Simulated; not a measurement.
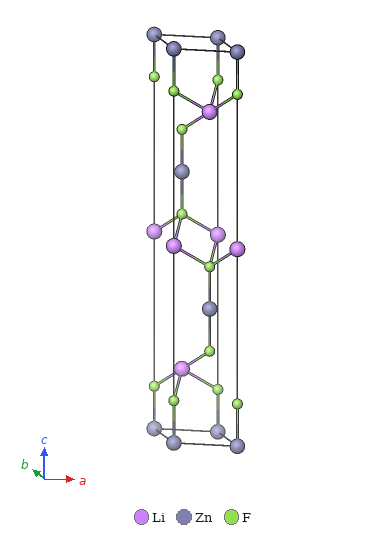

View slightly off an axis, drawn as a ball-and-stick model. The conventional unit cell is drawn as a box. Cell: a = 2.98 Å, b = 2.98 Å, c = 18.52 Å, α = 90.00°, β = 90.00°, γ = 120.00°.

Origin of the cell: a structure type filled with these elements by a generator (whether the compound takes this form wasn't checked). Earlier steps of the study, as a rule a relaxation of our own, may have changed the cell and positions, so they can lie some per cent off the listed ones. The program was used for an electronic-structure calculation on it.

Q: In words:

A: The stoichiometry is LiZnF₂. Space group: R-3m (No. 166). Lattice: rhombohedral (trigonal R). It adopts the structure known as delafossite (3R) type. Cell content 3 Li, 3 Zn, 6 F; Z = 3. Each Li has six F in an octahedral arrangement at about 2.0 Å. About every Zn there are two F in a linear arrangement at about 2.0 Å. About every F there are three Li and one Zn (about 2.0 Å to Li, 2.0 Å to Zn). With all bonds counted the structure is a three-dimensional framework. Leaving out the bonds to Li, what remains is separate ZnF2 groups.

Setup: unnamed code, DFT PBE, scalar-relativistic, plane waves, PAW; a 420 eV plane-wave basis, k-points about 0.14 Å⁻¹ apart, Gaussian smearing of 0.1 eV, no spin polarisation.

Q: Is it conducting or gapped at this level?

A: A metal: bands cross the Fermi level.

Q: What does a Bader analysis give?

A: Li +0.91 e; Zn +0.69 e; F -0.80 e.

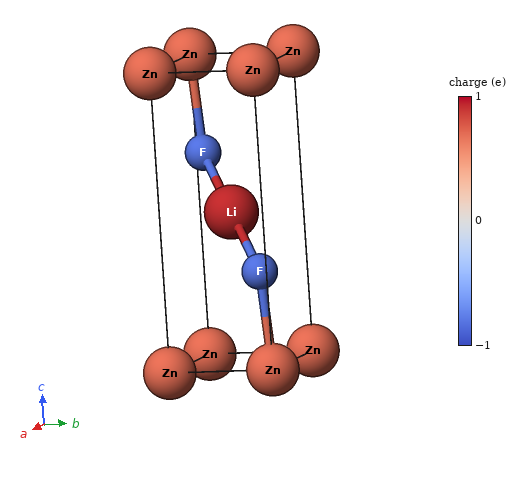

The atoms coloured by those charges. The run's cell of 4 atoms is drawn in a reduced setting, so axes and origin can differ from the first picture.

Q: Can this geometry be taken as optimised?

A: Yes. All forces vanish to within 0.01 eV/Å. The pressure is 0.0 GPa, close to zero.

Time and hardware: the PBE single point behind this (4 atoms in its input) took 2.9 min of wall time on one thread of Arm Neoverse N1, with a peak memory of 0.98 GiB. Launch command: `dft run input.yaml --threads 1 --pin off --max-ram 2560MiB --backend cpu --events-out ev --progress --plain --runs-dir out`. The host was shared, so the time is rough. The program was a development build.
